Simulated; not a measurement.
**Single-point calculation of InAs**

The run: single-point calculation of InAs (F-43m, 2 atoms in the cell). Method and program: DFT, LDA, all-electron LAPW, scalar-relativistic; levels and slopes on a fine mesh, independent-particle optical spectra, no spin polarisation (unnamed code).

The structure derives from an entry of the Crystallography Open Database. It belongs to a series of runs on one base structure; here: unnamed-code LAPW in place of Elk. Figures and captions count atoms from 1; the log counts them from 0 in places.

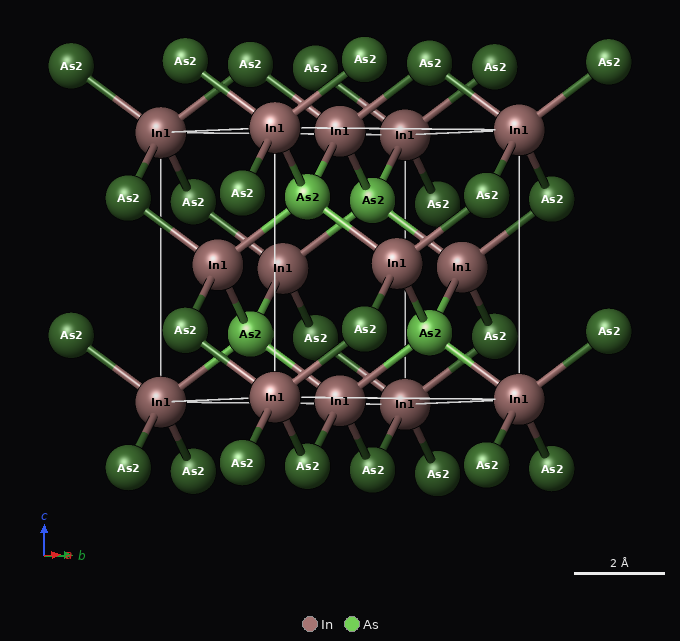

The structure as given in the input (ball-and-stick view of the cell 4 times as large as that of the calculation, set on its symmetry axes, seen at an oblique angle; neighbours outside the cell are drawn fainter; atoms are numbered from 1 in the order of the input).

**Results in brief**

```json
{"quantity": "outcome", "value": "converged"}
{"quantity": "space group (tolerance 0.01 Å)", "value": "F-43m (216)"}
{"quantity": "electrons in bands (core shells apart)", "value": "44"}
{"quantity": "free energy", "value": "−221347.4411 eV"}
{"quantity": "Fermi energy", "value": "9.455 eV"}
{"quantity": "pressure", "value": "−0.27 GPa"}
{"quantity": "largest force (length of the vector)", "value": "under 0.001 eV/Å"}
{"quantity": "hardware", "value": "1 thread of Arm Neoverse V2, 128 GiB of memory available, shared host"}
{"quantity": "wall time", "value": "3.1 min"}
{"quantity": "peak memory", "value": "0.51 GiB"}
```

**Remarks**

The program warns: the optical spectrum is taken on partly filled bands.

**The input**
```yaml
crystal:
  lattice:
    - [0.0, 3.018, 3.018]
    - [3.018, 0.0, 3.018]
    - [3.018, 3.018, 0.0]
  atoms:
    - { symbol: In, position: [0.0, 0.0, 0.0] }
    - { symbol: As, position: [0.75, 0.75, 0.75] }
kpoints:
  mp_grid: { grid: [8, 8, 8] }
scf:
  occupations: { method: fermi_dirac, width: 0.0272 }
hamiltonian:
  xc: lda
  pseudopotentials: { kind: all_electron, lapw: { basis_error: 0.001 } }
output:
  forces: true
  stress: true
  eigenvalues: true
  eigenstates:
    nscf_kmesh: { grid: [16, 16, 16] }
    de_dk: true
    e_range: [-14, 14]
  optics:
    e_range: [0, 25]
    de: 0.2
    sigma: 0.15
    bands: { spectra_wanted_up_to: 25 }
    nscf_kmesh: { grid: [16, 16, 16] }
    drude_damping: 0.19
checkpoint:
  write: ck
  write_wavefunctions: false
```

Launched with:
```bash
dft run input.yaml --threads 1 --pin off --max-ram 3072MiB --backend cpu --events-out ev --progress --plain --runs-dir out
```

**What the program printed**
```
LAPW: plane waves up to 8.623 Å⁻¹, error target 1.0e-3 eV per atom; small_component_spin mean_spin; As in spheres of 1.266 Å, 23 of its electrons in bands, Dirac shells []; In in spheres of 1.348 Å, 21 of its electrons in bands, Dirac shells [] (how accurate: hamiltonian.pseudopotentials.lapw.basis_error, Limitations)
Engine: dft, aarch64-unknown-linux-gnu
Pseudopotentials: kind: all_electron
Pseudopotential: In, LAPW, valence charge 21, lapw/all_electron/scalar/gaussian/In, Koelling and Harmon's equation, gaussian nucleus
Pseudopotential: As, LAPW, valence charge 23, lapw/all_electron/scalar/gaussian/As, Koelling and Harmon's equation, gaussian nucleus
Functional definition: SPW92
  exchange = slater_x
  correlation = pw_c
Crystal: 2 atoms, lattice volume = 54.978 Å³
Basis set: ecut = 283.3189577513329 eV, 609 PW (Γ), exchange–correlation at level 2
Bands: 27, of which v1, the nominal top of the filled ones, is band 22 counted from 1 (21 counted from 0)
Symmetry: 24 space group operations
Space group: F-43m (ITA 216), of the structure as read, at distance tolerance 3.8e-5 Å
k-points: 29 of 512 (time reversal used)
Non-local potential: In, projectors of the file, none
Non-local potential: As, projectors of the file, none
Initial density: superposition of atomic densities (chi_scale 0.1, normalization cell, long waves kept (reshape's long-wave potential 0.00 eV rms))
Initial wavefunctions: plane waves of lowest kinetic energy (no species holds an atomic orbital)
Functional: x = slater, c = lda
iter 1 solved again at ethr=1.82e-3 eV; its pass at ethr=1.00e-1 eV (dr2=8.02e-1 eV) is discarded
SCF iter   1: F=—  HF=-221347.745006 eV  |F-HF|=—  |Δ(HF+E_count)|=         —  Δρ=2.83e-2  dr2=8.03e-1  ethr=1.82e-3  ⟨swp⟩=2.0  Hψ=4983  notcnv=0
preconditioner: auto → none  [insulator: Δε(μ)=1.247 eV  Ē_g=15.054 eV  σ=0.027 eV  W_gap=0.73  n_scr=14 (ndim 8)  ℏωp=21.2 eV  f_vac=0.132  D(μ)=0.11/eV (n_scr^D=0)  ε∞_Penn≈3.0]
iter 2 solved again at ethr=9.05e-5 eV; its pass at ethr=1.82e-3 eV (dr2=3.98e-2 eV) is discarded
SCF iter   2: F=—  HF=-221347.470105 eV  |F-HF|=—  |Δ(HF+E_count)|=   2.75e-1  Δρ=8.87e-3  dr2=3.98e-2  ethr=9.05e-5  ⟨swp⟩=2.0  Hψ=4084  notcnv=0
SCF iter   3: F=—  HF=-221347.444839 eV  |F-HF|=—  |Δ(HF+E_count)|=   2.53e-2  Δρ=4.34e-3  dr2=1.06e-2  ethr=9.05e-5  ⟨swp⟩=2.0  Hψ=2335  notcnv=0
SCF iter   4: F=—  HF=-221347.442043 eV  |F-HF|=—  |Δ(HF+E_count)|=         —  Δρ=1.88e-3  dr2=2.25e-3  ethr=2.40e-5  ⟨swp⟩=2.0  Hψ=2198  notcnv=0
the basis was enlarged: its passes take 86.5 KiB over the memory plan, 1 of 1 planned eigensolver slots
SCF iter   5: F=—  HF=-221347.441178 eV  |F-HF|=—  |Δ(HF+E_count)|=   8.64e-4  Δρ=4.22e-4  dr2=1.16e-4  ethr=5.11e-6  ⟨swp⟩=2.0  Hψ=2192  notcnv=0
SCF iter   6: F=—  HF=-221347.441147 eV  |F-HF|=—  |Δ(HF+E_count)|=   3.17e-5  Δρ=5.51e-5  dr2=1.36e-6  ethr=2.64e-7  ⟨swp⟩=2.0  Hψ=2191  notcnv=0
SCF iter   7: F=—  HF=-221347.441146 eV  |F-HF|=—  |Δ(HF+E_count)|=   3.30e-7  Δρ=6.67e-6  dr2=2.15e-8  ethr=3.09e-9  ⟨swp⟩=2.0  Hψ=2191  notcnv=0
SCF iter   8: F=—  HF=-221347.441146 eV  |F-HF|=—  |Δ(HF+E_count)|=   1.24e-8  Δρ=8.15e-7  dr2=3.23e-10  ethr=4.88e-11  ⟨swp⟩=2.2  Hψ=2199  notcnv=0
SCF iter   9: F=-221347.441146 eV  HF=-221347.441146 eV  |F-HF|=2.04e-10  |Δ(HF+E_count)|=  2.91e-11  Δρ=5.89e-8  dr2=1.77e-12  ethr=3.02e-12 (applied; sched 1.00e-12)  ⟨swp⟩=2.0  Hψ=2191  notcnv=0
SCF 1 converged in 9 iterations: F = -221347.441146 eV  dr2 = 1.77e-12
```

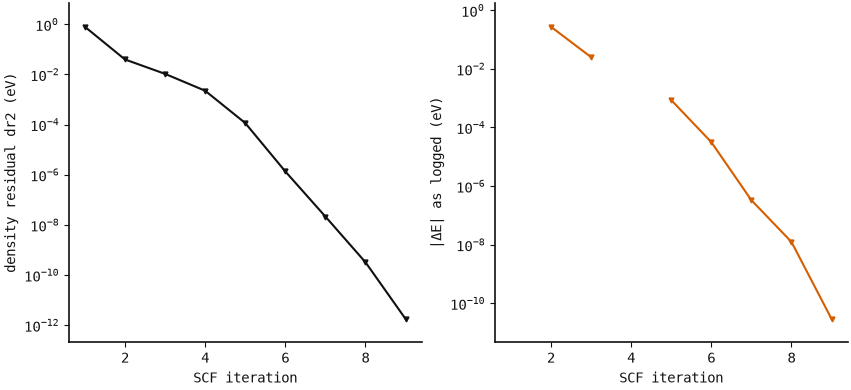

Convergence of the self-consistent field: density residual dr2 and size of the energy change against the SCF iteration. The residual falls at every step.

```
NSCF: frozen V_eff on 145 k-points
the basis was enlarged: its passes take 1.6 MiB over the memory plan, 1 of 1 planned eigensolver slots
NSCF: frozen V_eff on 145 k-points
SCF converged after 9 iterations
Free energy (F): -221347.441146 eV
Harris-Foulkes:  -221347.441146 eV  (|F-HF|=2.04e-10)
Internal energy: -221347.440938 eV  (E = F + TS)
E sigma→0 (E₀):  -221347.441042 eV
Entropy (-TS):   -0.000209 eV (-0.104 meV/atom)
Fermi energy:    9.454939 eV
--- Per-component energies (eV) ---
  E_band       = -1921.148767
  E_kinetic    = 230584.114596
  E_xc         = -6409.368119
  E_electrostatic = -445522.187414  (all electrons and nuclei)
  E_smearing   = -0.000209  (= −TS)
  E_closure    = 0.000000  (closes the sum)
  E_atoms      = -221338.428622  (free atoms, spherical and without spin; not in F)
  Σ components = -221347.441146   (vs F -221347.441146, Δ=0.00e0)
  Basis errors (estimates in eV, not in F): energy 4.3e-4 per atom: plane waves 4.0e-4 (2.3e-4 summed), levels above the bands 1.6e-137, relativity 4.1e-9, radial functions 3.1e-5, core shells 4.1e-7; eigenvalues (radial functions only) 1.2e-6; not estimated: angular momenta, meshes, grids; target (lapw.basis_error) 1.0e-3; muffin-tin radii As 1.266 Å, In 1.348 Å
--- Forces (eV/Å), atoms counted from 1 ---
  atom   1  In     0.00000000    -0.00000000    -0.00000000
  atom   2  As    -0.00000000     0.00000000    -0.00000000
  max |Σ_I F_I| component: 9.25e-18 eV/Å
--- Stress (GPa, compression-positive) ---
       -0.270607      -0.000000      -0.000000
       -0.000000      -0.270607       0.000000
       -0.000000       0.000000      -0.270607
  P = ⅓ Tr σ = -0.2706 GPa (-2.706 kbar)
--- Band table (eV; the first three rows and the last of 29) ---
  k-point 0: bands = ["-174.2204", "-118.1359", "-118.1359", "-118.1359", "-105.4129", "-64.0118", "-64.0118", "-64.0118", "-25.6987", "-25.6987", "-25.6987", "-25.6904", "-25.6904", "-4.9095", "-4.9095", "-4.9095", "-4.7782", "-4.7782", "-2.5393", "9.0210", "9.4358", "9.4358", "9.4358", "13.2718", "13.2718", "13.2718", "16.7292"]
  k-point 1: bands = ["-174.2204", "-118.1359", "-118.1359", "-118.1359", "-105.4129", "-64.0118", "-64.0118", "-64.0118", "-25.6987", "-25.6987", "-25.6987", "-25.6903", "-25.6903", "-4.9317", "-4.9034", "-4.9034", "-4.7783", "-4.7783", "-2.3747", "7.4488", "9.2390", "9.2390", "10.4098", "13.4067", "13.5558", "13.5558", "17.5870"]
  k-point 2: bands = ["-174.2204", "-118.1359", "-118.1359", "-118.1359", "-105.4129", "-64.0119", "-64.0118", "-64.0118", "-25.6988", "-25.6986", "-25.6986", "-25.6903", "-25.6903", "-4.9813", "-4.8902", "-4.8902", "-4.7771", "-4.7771", "-1.9250", "5.6426", "8.8531", "8.8531", "10.5309", "13.9956", "13.9956", "14.4838", "17.6325"]
  k-point 28: bands = ["-174.2204", "-118.1359", "-118.1359", "-118.1359", "-105.4129", "-64.0119", "-64.0119", "-64.0119", "-25.6987", "-25.6987", "-25.6982", "-25.6903", "-25.6900", "-5.0810", "-4.8576", "-4.8323", "-4.7948", "-4.7700", "-0.4441", "3.6279", "6.4343", "6.5083", "13.5740", "13.6507", "14.3181", "15.4190", "19.1407"]
--- Fermi surface from the table of eigenstates not read: on its mesh, or on one of the eight of every second point, the electrons fill whole bands (an insulator's do; a metal wants a denser output.eigenstates.nscf_kmesh) ---
```
